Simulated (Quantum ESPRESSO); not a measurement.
## RbCl (Fm-3m): phonons by level of theory

Wanted: the same phonon run on RbCl (Fm-3m) at several levels.

Method: DFT LDA, scalar-relativistic, plane waves, PseudoDojo norm-conserving pseudopotentials, in Quantum ESPRESSO 7.5.

The database entry behind the starting cell differs from later determinations by our own check (about 0.5 % short), so it need not match the best structure at ambient conditions.

### 1. Starting point

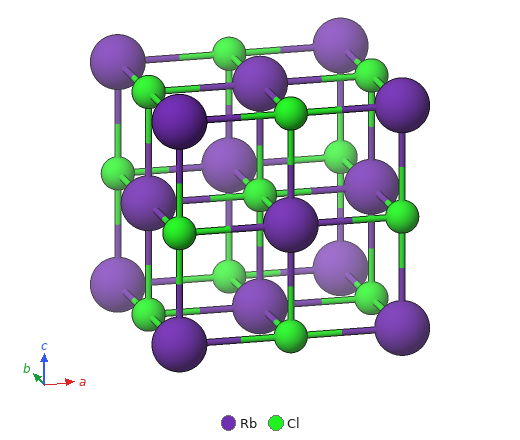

The starting structure, seen slightly off an axis (rubidium purple, chlorine green). This picture shows the conventional cell, with its axes. Some periodic images of atoms are drawn too.

### 2. A probe with smearing

Before anything dear is run, a loose run with smearing shows whether this is a metal and how far the cell is from rest.

probe.in

```
&control
   calculation = 'scf'
   prefix = 'x'
   outdir = './tmp'
   pseudo_dir = './pseudo'
   tprnfor = .true.
   tstress = .true.
   verbosity = 'high'
/
&system
   ibrav = 0
   nat = 2
   ntyp = 2
   ecutwfc = 56.0
   occupations = 'smearing'
   smearing = 'gaussian'
   degauss = 0.01
/
&electrons
   conv_thr = 1.0d-07
   mixing_beta = 0.7
   electron_maxstep = 100
/
ATOMIC_SPECIES
 Rb     85.4678  Rb.upf
 Cl     35.4500  Cl.upf
CELL_PARAMETERS angstrom
     0.000000000    3.274000000    3.274000000
     3.274000000    0.000000000    3.274000000
     3.274000000    3.274000000    0.000000000
ATOMIC_POSITIONS crystal
 Rb     0.000000000   0.000000000   0.000000000
 Cl     0.500000000   0.500000000   0.500000000
K_POINTS automatic
 6 6 6 0 0 0
```

On the command line:

```console
$ OMP_NUM_THREADS=1 mpirun -n 4 pw.x -nk 4 -in probe.in > probe.out
```

Log:

```text
[banners, grids, parts of the stress and lines that vanish by symmetry left out]
Program PWSCF v.7.5
     Message from routine setup:
     using ibrav=0 with symmetry is DISCOURAGED, use correct ibrav instead
[...]
kinetic-energy cutoff     =      56.0000  Ry
     charge density cutoff     =     224.0000  Ry
     scf convergence threshold =      1.0E-07
[...]
Exchange-correlation= SLA  PW   NOGX NOGC
                           (   1   4   0   0   0   0   0)
[...]
48 Sym. Ops., with inversion, found
[...]
(     0          1          0      )
                  (     0          0          1      )
[...]
( -0.0000000  1.0000000  0.0000000 )
                  ( -0.0000000  0.0000000  1.0000000 )
[...]
(     1          0         -1      )
                  (     0          0         -1      )
[...]
(  0.0000000 -1.0000000 -0.0000000 )
[...]
(    -1          1          0      )
                  (     0          1         -1      )
[...]
( -1.0000000  0.0000000 -0.0000000 )
                  ( -0.0000000  1.0000000 -0.0000000 )
[...]
number of k points=    16  Gaussian smearing, width (Ry)=  0.0100
[...]
End of self-consistent calculation
[...]
the Fermi energy is     3.2660 ev
!    total energy              =     -87.30338557 Ry
[...]
convergence has been achieved in   6 iterations
[...]
atom    1 type  1   force =    -0.00000000   -0.00000000   -0.00000000
     atom    2 type  2   force =     0.00000000   -0.00000000   -0.00000000
[...]
Total force =     0.000000     Total SCF correction =     0.000000
[...]
total   stress  (Ry/bohr**3)                   (kbar)     P=      -14.28
[...]
XML data file, charge density, pseudopotentials, collected wavefunctions

   JOB DONE.
```

It took 4.5 s on 4 MPI ranks of Intel Xeon at 2.70GHz, shared host; 16 s of CPU time.

Read from the output:

| Quantity | Value |
| --- | --- |
| volume per atom | 35.09 Å³ |
| pressure | -1.428 GPa |
| gap on the k-mesh | 4.595 eV |

A gap of 4.6 eV opens on this mesh, so the crystal is taken as an insulator; the start stands at -1.4 GPa.

### 3. Relaxing the cell and atoms

The relaxation runs at a cutoff a fifth above that of the response, since stress converges more slowly with the basis than frequencies do. Forces and stress are brought to rest with tight thresholds.

relax.in

```
&control
   calculation = 'vc-relax'
   prefix = 'x'
   outdir = './tmp'
   pseudo_dir = './pseudo'
   tprnfor = .true.
   tstress = .true.
   forc_conv_thr = 2.0d-05
   etot_conv_thr = 1.0d-07
   nstep = 40
/
&system
   ibrav = 0
   nat = 2
   ntyp = 2
   ecutwfc = 67
   occupations = 'fixed'
   nbnd = 10
/
&electrons
   conv_thr = 1.0d-11
   mixing_beta = 0.7
   electron_maxstep = 100
/
&ions
/
&cell
   press_conv_thr = 0.2
/
ATOMIC_SPECIES
 Rb     85.4678  Rb.upf
 Cl     35.4500  Cl.upf
CELL_PARAMETERS angstrom
     0.000000000    3.274000000    3.274000000
     3.274000000    0.000000000    3.274000000
     3.274000000    3.274000000    0.000000000
ATOMIC_POSITIONS crystal
 Rb     0.000000000   0.000000000   0.000000000
 Cl     0.500000000   0.500000000   0.500000000
K_POINTS automatic
 6 6 6 0 0 0
```

On the command line:

```console
$ OMP_NUM_THREADS=1 mpirun -n 4 pw.x -nk 4 -in relax.in > relax.out
```

Log:

```text
[banners, grids, parts of the stress and lines that vanish by symmetry left out]
[banner, memory and clock lines left out]
Program PWSCF v.7.5

[...]
kinetic-energy cutoff     =      67.0000  Ry
     charge density cutoff     =     268.0000  Ry
     scf convergence threshold =      1.0E-11
[...]
energy convergence thresh.=      1.0E-07
     force convergence thresh. =      2.0E-05
     press convergence thresh. =      2.0E-01
     Exchange-correlation= SLA  PW   NOGX NOGC
                           (   1   4   0   0   0   0   0)
[...]
48 Sym. Ops., with inversion, found
[...]
number of k points=    16
[...]
c_bands:  1 eigenvalues not converged
[...]
End of self-consistent calculation
[...]
highest occupied, lowest unoccupied level (ev):     0.8756    5.4710
!    total energy              =     -87.30346185 Ry
[...]
convergence has been achieved in  10 iterations
[...]
atom    1 type  1   force =     0.00000000    0.00000000   -0.00000000
     atom    2 type  2   force =    -0.00000000   -0.00000000    0.00000000
     Total force =     0.000000     Total SCF correction =     0.000000
[...]
total   stress  (Ry/bohr**3)                   (kbar)     P=      -14.07
[...]
number of bfgs steps    =   0
[...]
CELL_PARAMETERS (angstrom)
[...]
ATOMIC_POSITIONS (crystal)
Rb              -0.0000000000       -0.0000000000        0.0000000000
Cl               0.5000000000        0.5000000000        0.5000000000
[...]
New effective cutoffs (rho, wfc):  268.40   67.30
[...]
End of self-consistent calculation
[...]
highest occupied, lowest unoccupied level (ev):     0.9248    5.5422
!    total energy              =     -87.30377398 Ry
[...]
convergence has been achieved in   7 iterations
[...]
atom    1 type  1   force =     0.00000000    0.00000000   -0.00000000
     atom    2 type  2   force =    -0.00000000   -0.00000000    0.00000000
     Total force =     0.000000     Total SCF correction =     0.000000
[...]
total   stress  (Ry/bohr**3)                   (kbar)     P=      -13.03
[...]
number of bfgs steps    =   1
[...]
WARNING: bfgs curvature condition failed, Theta= 0.868
[...]
CELL_PARAMETERS (angstrom)
[...]
ATOMIC_POSITIONS (crystal)
Rb               0.0000000000       -0.0000000000        0.0000000000
Cl               0.5000000000        0.5000000000        0.5000000000
[...]
New effective cutoffs (rho, wfc):  270.34   67.79
[...]
End of self-consistent calculation
[...]
highest occupied, lowest unoccupied level (ev):     0.9998    5.6506
!    total energy              =     -87.30419347 Ry
[...]
convergence has been achieved in   8 iterations
[...]
atom    1 type  1   force =     0.00000000   -0.00000000    0.00000000
     atom    2 type  2   force =    -0.00000000   -0.00000000    0.00000000
     Total force =     0.000000     Total SCF correction =     0.000000
[...]
total   stress  (Ry/bohr**3)                   (kbar)     P=      -11.38
[...]
number of bfgs steps    =   2
[...]
CELL_PARAMETERS (angstrom)
[...]
ATOMIC_POSITIONS (crystal)
[...]
New effective cutoffs (rho, wfc):  273.29   68.53
[...]
End of self-consistent calculation
[...]
atom    1 type  1   force =     0.00000000   -0.00000000    0.00000000
     atom    2 type  2   force =     0.00000000    0.00000000    0.00000000
     Total force =     0.000000     Total SCF correction =     0.000000
[...]
total   stress  (Ry/bohr**3)                   (kbar)     P=       -4.18
[...]
number of bfgs steps    =   4
[...]
CELL_PARAMETERS (angstrom)
[...]
ATOMIC_POSITIONS (crystal)
[...]
New effective cutoffs (rho, wfc):  281.95   70.70
[...]
highest occupied, lowest unoccupied level (ev):     1.4608    6.3158
!    total energy              =     -87.30532718 Ry
[...]
convergence has been achieved in   8 iterations
[...]
atom    1 type  1   force =     0.00000000    0.00000000   -0.00000000
     atom    2 type  2   force =     0.00000000    0.00000000    0.00000000
     Total force =     0.000000     Total SCF correction =     0.000000
[...]
total   stress  (Ry/bohr**3)                   (kbar)     P=        0.44
[...]
number of bfgs steps    =   5
[...]
CELL_PARAMETERS (angstrom)
[...]
ATOMIC_POSITIONS (crystal)
[...]
New effective cutoffs (rho, wfc):  281.56   70.60
[...]
highest occupied, lowest unoccupied level (ev):     1.4448    6.2928
!    total energy              =     -87.30532849 Ry
[...]
convergence has been achieved in   7 iterations
[...]
atom    1 type  1   force =    -0.00000000    0.00000000    0.00000000
     atom    2 type  2   force =     0.00000000   -0.00000000   -0.00000000
     Total force =     0.000000     Total SCF correction =     0.000000
[...]
total   stress  (Ry/bohr**3)                   (kbar)     P=       -0.02
[...]
number of bfgs steps    =   6
[...]
CELL_PARAMETERS (angstrom)
[...]
ATOMIC_POSITIONS (crystal)
[...]
New effective cutoffs (rho, wfc):  281.57   70.60
[...]
End of self-consistent calculation
[...]
highest occupied, lowest unoccupied level (ev):     1.4455    6.2937
!    total energy              =     -87.30532849 Ry
[...]
convergence has been achieved in   4 iterations
[...]
atom    1 type  1   force =    -0.00000000   -0.00000000   -0.00000000
     atom    2 type  2   force =     0.00000000   -0.00000000   -0.00000000
     Total force =     0.000000     Total SCF correction =     0.000000
[...]
total   stress  (Ry/bohr**3)                   (kbar)     P=        0.00
[...]
bfgs converged in   8 scf cycles and   7 bfgs steps
[...]
End of BFGS Geometry Optimization
     Final enthalpy           =     -87.3053284908 Ry
     File ./tmp/x.bfgs deleted, as requested
[...]
CELL_PARAMETERS (angstrom)
[...]
ATOMIC_POSITIONS (crystal)
Rb               0.0000000000        0.0000000000        0.0000000000
Cl               0.5000000000        0.5000000000        0.5000000000
[...]
Final scf calculation at the relaxed structure.
[...]
kinetic-energy cutoff     =      67.0000  Ry
     charge density cutoff     =     268.0000  Ry
     scf convergence threshold =      1.0E-13
[...]
press convergence thresh. =      2.0E-01
     Exchange-correlation= SLA  PW   NOGX NOGC
                           (   1   4   0   0   0   0   0)
[...]
48 Sym. Ops., with inversion, found
[...]
number of k points=    16
[...]
c_bands:  1 eigenvalues not converged
     c_bands:  1 eigenvalues not converged
[...]
End of self-consistent calculation
[...]
highest occupied, lowest unoccupied level (ev):     1.4455    6.2937
!    total energy              =     -87.30532672 Ry
[...]
convergence has been achieved in  11 iterations
[...]
atom    1 type  1   force =    -0.00000000   -0.00000000   -0.00000000
     atom    2 type  2   force =     0.00000000    0.00000000    0.00000000
     Total force =     0.000000     Total SCF correction =     0.000000
[...]
total   stress  (Ry/bohr**3)                   (kbar)     P=        0.00
[...]
XML data file, charge density, pseudopotentials, collected wavefunctions
```

It took 33 s on 4 MPI ranks.

Relaxation path:

```
step  energy less that of the first step (eV)  largest force (eV/Å)  pressure (GPa)  volume (Å³)
   1                                   0.0000                0.0000           -1.41        70.19
   2                                  -0.0042                0.0000           -1.30        69.69
   3                                  -0.0100                0.0000           -1.14        68.94
   4                                  -0.0169                0.0000           -0.87        67.82
   5                                  -0.0236                0.0000           -0.42        66.18
   6                                  -0.0254                0.0000            0.04        64.72
   7                                  -0.0254                0.0000            0.00        64.86
   8                                  -0.0254                0.0000            0.00        64.85
   9                                  -0.0254                0.0000            0.00        64.85
```

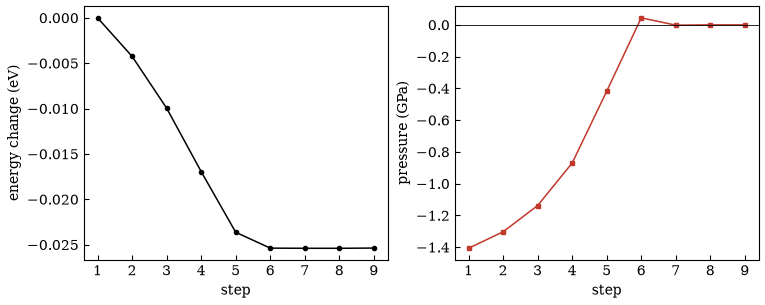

Energy and pressure along the relaxation.

| conventional cell, symmetrised | before | after | change |
| --- | --- | --- | --- |
| a (Å) | 6.548 | 6.378 | -2.6 % |
| b (Å) | 6.548 | 6.378 | -2.6 % |
| c (Å) | 6.548 | 6.378 | -2.6 % |
| volume (Å³/atom) | 35.09 | 32.43 | -7.6 % |

Final coordinates:

```xyz
2
Lattice="0.0000 3.1889 3.1889 3.1889 0.0000 3.1889 3.1889 3.1889 0.0000" Properties=species:S:1:pos:R:3 pbc="T T T"
Rb    0.0000    0.0000    0.0000
Cl    3.1889    3.1889    3.1889
```

The last row of the table of steps is pw.x's closing run on a basis chosen anew for the final cell, so its energy can jump.

This step gave:

```
volume per atom   : 32.43 Å³
pressure          : 0 GPa
gap on the k-mesh : 4.848 eV
```

The volume changes by -7.6 % from the cell with which this run began.

### 4. Ground state

The response is built on this ground state, so it is converged far tighter than an energy would need. With a gap, occupations are fixed, which also allows the response to an electric field.

scf.in

```
&control
   calculation = 'scf'
   prefix = 'x'
   outdir = './tmp'
   pseudo_dir = './pseudo'
   tprnfor = .true.
   tstress = .true.
/
&system
   ibrav = 0
   nat = 2
   ntyp = 2
   ecutwfc = 56.0
   occupations = 'fixed'
   nbnd = 10
/
&electrons
   conv_thr = 1.0d-12
   mixing_beta = 0.7
   electron_maxstep = 100
/
ATOMIC_SPECIES
 Rb     85.4678  Rb.upf
 Cl     35.4500  Cl.upf
CELL_PARAMETERS angstrom
     0.000000000    3.188852717    3.188852717
     3.188852717    0.000000000    3.188852717
     3.188852717    3.188852717    0.000000000
ATOMIC_POSITIONS crystal
 Rb     0.000000000   0.000000000   0.000000000
 Cl     0.500000000   0.500000000   0.500000000
K_POINTS automatic
 6 6 6 0 0 0
```

On the command line:

```console
$ OMP_NUM_THREADS=1 mpirun -n 4 pw.x -nk 4 -in scf.in > scf.out
```

Log:

```text
[banners, grids, parts of the stress and lines that vanish by symmetry left out]
[banner, memory and clock lines left out]
Program PWSCF v.7.5

[...]
kinetic-energy cutoff     =      56.0000  Ry
     charge density cutoff     =     224.0000  Ry
     scf convergence threshold =      1.0E-12
[...]
Exchange-correlation= SLA  PW   NOGX NOGC
                           (   1   4   0   0   0   0   0)
[...]
48 Sym. Ops., with inversion, found
[...]
number of k points=    16
[...]
End of self-consistent calculation
[...]
highest occupied, lowest unoccupied level (ev):     1.4456    6.2937
!    total energy              =     -87.30525024 Ry
[...]
convergence has been achieved in  10 iterations
[...]
atom    1 type  1   force =     0.00000000   -0.00000000   -0.00000000
     atom    2 type  2   force =    -0.00000000    0.00000000    0.00000000
     Total force =     0.000000     Total SCF correction =     0.000000
[...]
total   stress  (Ry/bohr**3)                   (kbar)     P=       -0.25
[...]
XML data file, charge density, pseudopotentials, collected wavefunctions
```

Elapsed: 7.6 s, on 4 MPI ranks; 29 s of CPU time.

Read from the output:

* pressure: -0.02500 GPa

The cell stands at -0.025 GPa, close enough for phonons.

(Continued in part 2 of 4.)

[Host names and launcher messages were left out of these logs when they were recorded.]

[Logs are printed without paths, hosts, clocks, repeated set-up lines and the standing remarks that a program may print on its own settings, such as how far it seeks lower states.]

[Hosts, paths, dates, database ids (printed as entryN), source tags and the programs' standing remarks are cut or masked in the printed files.]
